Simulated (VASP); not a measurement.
# Which axis? Three views of P

P in the trigonal space group R3̄m, a = 3.459 Å and c = 9.331 Å. The picture shows the structure after relaxing cell and atoms with r²SCAN in VASP.

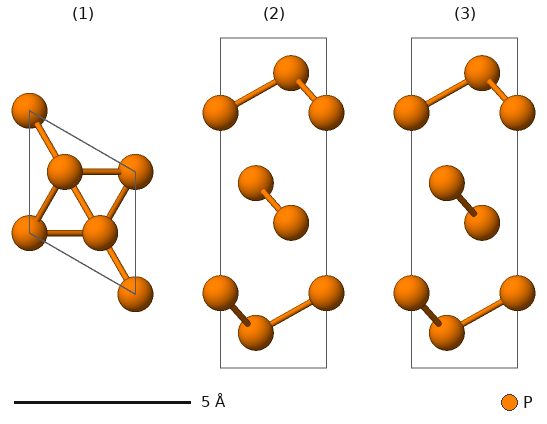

**Which panel looks down c?** Panel (1). Down c the outline of a hexagonal cell is a rhombus with angles of 60° and 120°, 3.46 Å on a side. The other two show rectangles of 3.00 by 9.33 Å, since a and b make an angle of 120° and so one of them is seen foreshortened.

Atoms that lie behind one another merge in such a view: the 12 balls drawn show at 8 places down a, 8 places down b and 6 places down c.

The structure is taken as given: this run doesn't tell whether it is the form that the compound takes at room conditions.

The underlying crystal structure is not the ambient form of P, or its cell was measured under non-ambient conditions.

Measured cost: 20 s on 2 MPI ranks of Intel Xeon 6975P-C (Granite Rapids), shared host (VASP, cell relaxation, r2SCAN, P, 2 atoms, k-mesh 7×7×7, cutoff 400 eV).
